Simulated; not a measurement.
# Infrared spectrum of SrCl₂ from first principles

SrCl₂ (space group Fm3̄m, No. 225), with a = 6.994 Å. The modes were computed with r²SCAN by linear response, at the computed lattice constants. Each line is drawn with a width of 10 cm⁻¹, chosen for the plot; the lines are those of transverse modes, and the longitudinal ones of polar modes lie higher.

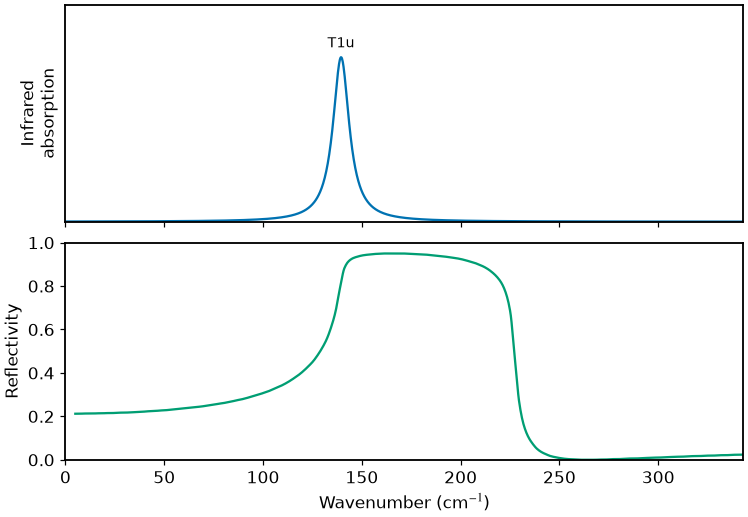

The primitive cell has three atoms, so there are 6 optical modes at the zone centre; they fall on two frequencies. Only the T1u mode at 139.5 cm⁻¹ shows in the infrared spectrum. The vibrations raise the dielectric constant from 2.77 (electrons alone) to 7.33. By the Lyddane–Sachs–Teller relation the longitudinal partner of the single infrared mode then lies at 227 cm⁻¹. More than 80 % of the light is reflected from about 140 to 220 cm⁻¹: the reststrahlen band. The reflectivity treats each mode as an oscillator whose damping is assumed to be 2 % of its frequency.

```
frequency (cm⁻¹)  modes  symmetry  infrared (strongest = 100)
           139.5      3       T1u                         100
           183.2      3       T2g                           0
```

The run (DFPT phonons, r2SCAN, SrCl2, 3 atoms, k-mesh 6×6×6, cutoff 500 eV) took 26 s on 4 threads of Arm Neoverse V2, shared host.
